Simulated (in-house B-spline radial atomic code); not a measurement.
**Np⁵⁶⁺: excited configurations**

Aim: the energies of several excited configurations of Np⁵⁶⁺ above a reference configuration, each from its own self-consistent run.

Method: Dirac-Hartree-Fock, average of configuration, Fermi nucleus, basis-set limit. Code: in-house B-spline radial atomic code version 1.

### Step 1. The system

* element: neptunium (Z = 93)
* charge: +56
* electrons: 37
* configuration: [Kr] 4d1
* Hamiltonian: Dirac-Coulomb
* nucleus: Fermi, rms radius 5.744 fm

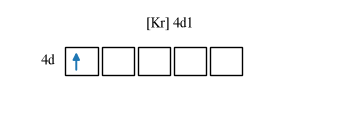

Outer shells as boxes.

The boxes draw the filling by Hund's rule, which heavy ions in jj coupling don't follow; these runs average over all states of the configuration.

Input settings:

```ini
Z = 93
electrons = 37.0
configuration = [Kr] 4d1
hamiltonian = dirac
method = hf
spin_polarised = False
nucleus = fermi
rms_radius = 5.743554869145866
mass_number = 237
atomic_mass = 237.04817164
speed_of_light = 137.035999084
```

The reference is known from an earlier run: -26406.541033 hartree in all. Up to eight levels, counted from the top:

```
orbital  occupation  energy (eV)  <r> (bohr)
  3p3/2           4     -7467.80      0.1512
  3d3/2           4     -6909.37      0.1304
  3d5/2           6     -6712.16      0.1355
  4s1/2           2     -4146.25      0.2876
  4p1/2           2     -3972.53      0.2828
  4p3/2           4     -3649.00      0.3080
  4d3/2         0.4     -3416.79      0.2943
  4d5/2         0.6     -3351.51      0.3012
```

### Step 2. Configuration [Kr] 5d1

Settings: those of step 1 with these lines changed.

```diff
@@ -2,3 +2,3 @@
 electrons = 37.0
-configuration = [Kr] 4d1
+configuration = [Kr] 5d1
 hamiltonian = dirac
```

From the run's result record (rounded, not every field):

```text
status: converged
iterations: 8
energy [hartree]: {"total": -26357.5029053, "kinetic": 32946.625124, "nuclear": -63743.3060631, "coulomb": 4787.36515828, "exact_exchange": -348.187124411}
breit [hartree]: {"gaunt": 42.00376, "retardation": -4.313144, "frequency_dependence": -1.066992}
qed [hartree]: {"self_energy": 35.54327, "uehling": -9.013922, "wichmann_kroll": 0.4857819}
total_with_corrections [hartree]: -26293.8274489
orbitals [hartree, bohr; first row names the columns]:
  - ["name", "occ", "eps", "<r>"]
  - ["1s1/2", 2.0, -4509.7836, 0.01344]
  - ["2s1/2", 2.0, -947.03511, 0.055529]
  - ["2p1/2", 2.0, -916.88205, 0.044953]
  - ["2p3/2", 4.0, -768.02557, 0.055235]
  - ["3s1/2", 2.0, -324.97666, 0.14262]
  - ["3p1/2", 2.0, -311.65018, 0.13382]
  - ["3p3/2", 4.0, -275.6921, 0.15105]
  - ["3d3/2", 4.0, -255.21545, 0.13028]
  - ["3d5/2", 6.0, -247.95499, 0.13538]
  - ["4s1/2", 2.0, -153.17503, 0.28696]
  - ["4p1/2", 2.0, -146.77257, 0.2821]
  - ["4p3/2", 4.0, -134.81292, 0.30724]
  - ["5d3/2", 0.4, -75.714991, 0.51551]
  - ["5d5/2", 0.6, -74.623992, 0.5238]
sum_r [bohr^k]: {"-1": 685.5695, "1": 5.826808, "2": 1.530527}
energy_minus_base [hartree]: 49.0381273
energy_minus_base_with_corrections [hartree]: 48.9936102
```

Run time: 0.41 s. Hardware: 1 thread, shared host.

energy_minus_base is the energy less that of the reference run.

### Step 3. [Ar] 3d9 4s2 4p6 4d1 8p1

Settings: those of step 2 with these lines changed.

```diff
@@ -2,3 +2,3 @@
 electrons = 37.0
-configuration = [Kr] 5d1
+configuration = [Ar] 3d9 4s2 4p6 4d1 8p1
 hamiltonian = dirac
```

Main fields:

```text
status: converged
iterations: 8
energy [hartree]: {"total": -26186.3922439, "kinetic": 32778.3912358, "nuclear": -63273.4064837, "coulomb": 4647.01823795, "exact_exchange": -338.395234002}
breit [hartree]: {"gaunt": 41.73175, "retardation": -4.282208, "frequency_dependence": -1.068233}
qed [hartree]: {"self_energy": 35.56209, "uehling": -9.0186, "wichmann_kroll": 0.4860375}
total_with_corrections [hartree]: -26122.9447317
orbitals [hartree, bohr; first row names the columns]:
  - ["name", "occ", "eps", "<r>"]
  - ["1s1/2", 2.0, -4514.9416, 0.01344]
  - ["2s1/2", 2.0, -952.06717, 0.055508]
  - ["2p1/2", 2.0, -921.97028, 0.044934]
  - ["2p3/2", 4.0, -773.02876, 0.055199]
  - ["3s1/2", 2.0, -328.50613, 0.14221]
  - ["3p1/2", 2.0, -315.26387, 0.13338]
  - ["3p3/2", 4.0, -279.03836, 0.1505]
  - ["3d3/2", 3.6, -259.15214, 0.12962]
  - ["3d5/2", 5.4, -251.81608, 0.13468]
  - ["4s1/2", 2.0, -155.20826, 0.28553]
  - ["4p1/2", 2.0, -148.88014, 0.2805]
  - ["4p3/2", 4.0, -136.75832, 0.30541]
  - ["4d3/2", 0.4, -128.36387, 0.29126]
  - ["4d5/2", 0.6, -125.90391, 0.29808]
  - ["8p1/2", 0.33333, -29.88375, 1.415]
  - ["8p3/2", 0.66667, -28.78338, 1.4698]
sum_r [bohr^k]: {"-1": 680.5169, "1": 6.896208, "2": 3.64325}
energy_minus_base [hartree]: 220.148789
energy_minus_base_with_corrections [hartree]: 219.876327
```

Run time: 0.54 s. Hardware: 1 thread, shared host.

### Step 4. [Ar] 3d9 4s2 4p6 4d1 4f1

Settings: those of step 3 with these lines changed.

```diff
@@ -2,3 +2,3 @@
 electrons = 37.0
-configuration = [Ar] 3d9 4s2 4p6 4d1 8p1
+configuration = [Ar] 3d9 4s2 4p6 4d1 4f1
 hamiltonian = dirac
```

Main fields:

```text
status: converged
iterations: 8
energy [hartree]: {"total": -26270.6413199, "kinetic": 32859.0306738, "nuclear": -63536.0092129, "coulomb": 4746.4145038, "exact_exchange": -340.077284631}
breit [hartree]: {"gaunt": 41.74321, "retardation": -4.287549, "frequency_dependence": -1.066322}
qed [hartree]: {"self_energy": 35.55184, "uehling": -9.016944, "wichmann_kroll": 0.4859439}
total_with_corrections [hartree]: -26207.1944547
orbitals [hartree, bohr; first row names the columns]:
  - ["name", "occ", "eps", "<r>"]
  - ["1s1/2", 2.0, -4512.073, 0.01344]
  - ["2s1/2", 2.0, -949.09246, 0.055506]
  - ["2p1/2", 2.0, -919.01548, 0.044932]
  - ["2p3/2", 4.0, -770.05387, 0.055197]
  - ["3s1/2", 2.0, -325.6111, 0.1423]
  - ["3p1/2", 2.0, -312.3553, 0.13348]
  - ["3p3/2", 4.0, -276.18808, 0.15065]
  - ["3d3/2", 3.6, -256.25487, 0.12976]
  - ["3d5/2", 5.4, -248.92999, 0.13484]
  - ["4s1/2", 2.0, -153.01437, 0.28661]
  - ["4p1/2", 2.0, -146.67281, 0.28167]
  - ["4p3/2", 4.0, -134.67689, 0.30685]
  - ["4d3/2", 0.4, -126.23528, 0.29288]
  - ["4d5/2", 0.6, -123.80708, 0.29978]
  - ["4f5/2", 0.42857, -113.87089, 0.26863]
  - ["4f7/2", 0.57143, -113.12007, 0.27163]
sum_r [bohr^k]: {"-1": 683.3406, "1": 5.72928, "2": 1.38172}
energy_minus_base [hartree]: 135.899713
energy_minus_base_with_corrections [hartree]: 135.626604
```

It took 0.59 s on 1 thread, shared host.

### Step 5. Configuration [Ar] 3d10 4s2 4p5 4d1 8d1

Settings: those of step 4 with these lines changed.

```diff
@@ -2,3 +2,3 @@
 electrons = 37.0
-configuration = [Ar] 3d9 4s2 4p6 4d1 4f1
+configuration = [Ar] 3d10 4s2 4p5 4d1 8d1
 hamiltonian = dirac
```

Main fields:

```text
status: converged
iterations: 10
energy [hartree]: {"total": -26296.1773852, "kinetic": 32869.2338924, "nuclear": -63554.5223978, "coulomb": 4733.57079368, "exact_exchange": -344.459673494}
breit [hartree]: {"gaunt": 41.84888, "retardation": -4.291004, "frequency_dependence": -1.058203}
qed [hartree]: {"self_energy": 35.5195, "uehling": -9.011699, "wichmann_kroll": 0.4856182}
total_with_corrections [hartree]: -26232.6476469
orbitals [hartree, bohr; first row names the columns]:
  - ["name", "occ", "eps", "<r>"]
  - ["1s1/2", 2.0, -4511.6777, 0.01344]
  - ["2s1/2", 2.0, -948.57646, 0.055523]
  - ["2p1/2", 2.0, -918.46688, 0.04495]
  - ["2p3/2", 4.0, -769.55733, 0.055232]
  - ["3s1/2", 2.0, -326.32558, 0.14259]
  - ["3p1/2", 2.0, -312.99117, 0.13391]
  - ["3p3/2", 4.0, -277.015, 0.15119]
  - ["3d3/2", 4.0, -256.60499, 0.13022]
  - ["3d5/2", 6.0, -249.33819, 0.13533]
  - ["4s1/2", 2.0, -154.18322, 0.28672]
  - ["4p1/2", 1.6667, -148.01735, 0.28169]
  - ["4p3/2", 3.3333, -136.04236, 0.30664]
  - ["4d3/2", 0.4, -127.29144, 0.29402]
  - ["4d5/2", 0.6, -124.86129, 0.30092]
  - ["8d3/2", 0.4, -28.02149, 1.4851]
  - ["8d5/2", 0.6, -27.789507, 1.4984]
sum_r [bohr^k]: {"-1": 683.5396, "1": 6.795678, "2": 3.723834}
energy_minus_base [hartree]: 110.363647
energy_minus_base_with_corrections [hartree]: 110.173412
```

Run time: 0.65 s. Hardware: 1 thread, shared host.

### Step 6. Run with [Ar] 3d10 4s2 4p5 4d1 5g1

Settings: those of step 5 with these lines changed.

```diff
@@ -2,3 +2,3 @@
 electrons = 37.0
-configuration = [Ar] 3d10 4s2 4p5 4d1 8d1
+configuration = [Ar] 3d10 4s2 4p5 4d1 5g1
 hamiltonian = dirac
```

Main fields:

```text
status: converged
iterations: 8
energy [hartree]: {"total": -26335.0181443, "kinetic": 32907.4610749, "nuclear": -63682.6616089, "coulomb": 4784.84579445, "exact_exchange": -344.663404764}
breit [hartree]: {"gaunt": 41.83659, "retardation": -4.288806, "frequency_dependence": -1.058002}
qed [hartree]: {"self_energy": 35.51826, "uehling": -9.011547, "wichmann_kroll": 0.48561}
total_with_corrections [hartree]: -26271.4992822
orbitals [hartree, bohr; first row names the columns]:
  - ["name", "occ", "eps", "<r>"]
  - ["1s1/2", 2.0, -4510.2963, 0.01344]
  - ["2s1/2", 2.0, -947.17099, 0.055522]
  - ["2p1/2", 2.0, -917.06792, 0.044949]
  - ["2p3/2", 4.0, -768.15139, 0.05523]
  - ["3s1/2", 2.0, -324.87047, 0.14259]
  - ["3p1/2", 2.0, -311.54026, 0.13391]
  - ["3p3/2", 4.0, -275.55919, 0.15118]
  - ["3d3/2", 4.0, -255.1571, 0.13022]
  - ["3d5/2", 6.0, -247.8883, 0.13532]
  - ["4s1/2", 2.0, -152.79782, 0.28699]
  - ["4p1/2", 1.6667, -146.63117, 0.28198]
  - ["4p3/2", 3.3333, -134.68942, 0.30706]
  - ["4d3/2", 0.4, -126.13449, 0.29342]
  - ["4d5/2", 0.6, -123.72188, 0.30025]
  - ["5g7/2", 0.44444, -66.584132, 0.46012]
  - ["5g9/2", 0.55556, -66.452167, 0.46183]
sum_r [bohr^k]: {"-1": 684.9174, "1": 5.765342, "2": 1.456614}
energy_minus_base [hartree]: 71.5228882
energy_minus_base_with_corrections [hartree]: 71.3217769
```

It took 0.66 s on 1 thread, shared host.

### Step 7. All configurations in order

| net move | configuration | energy above the reference (eV) | with Breit, QED, recoil (eV) | largest <r> (bohr) |
| --- | --- | --- | --- | --- |
| 4d → 5d | [Kr] 5d1 | 1334.40 | 1333.18 | 0.524 |
| 4p → 5g | [Ar] 3d10 4s2 4p5 4d1 5g1 | 1946.24 | 1940.76 | 0.462 |
| 4p → 8d | [Ar] 3d10 4s2 4p5 4d1 8d1 | 3003.15 | 2997.97 | 1.50 |
| 3d → 4f | [Ar] 3d9 4s2 4p6 4d1 4f1 | 3698.02 | 3690.59 | 0.307 |
| 3d → 8p | [Ar] 3d9 4s2 4p6 4d1 8p1 | 5990.55 | 5983.14 | 1.47 |

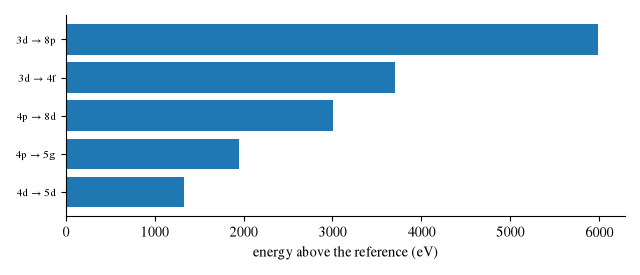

The configurations in order of energy, labelled by the net move of electrons.

Quantum defects of the promoted electron, δ = n − ζ/√(−2ε) with ζ = 57 and ε its orbital energy in hartree:

| promotion | δ |
| --- | --- |
| 4d → 5d | 0.348 |
| 4p → 5g | 0.058 |
| 4p → 8d | 0.367 |
| 3d → 8p | 0.535 |

**Reading.** The energies run from 1334.40 eV (4d → 5d) to 5990.55 eV (3d → 8p). Koopmans' estimate of the ionisation threshold is 3351.51 eV; 2 configurations exceed it by over 2 % and could autoionise. Of those tabulated, the defect is largest for 8p (0.53) and least for 5g (0.06). Two partly filled shells share a symmetry and can mix in the average, which may lower the energy, for: 4p → 8d; 3d → 4f; 3d → 8p. These are averages over configurations, without correlation, not spectroscopic levels.
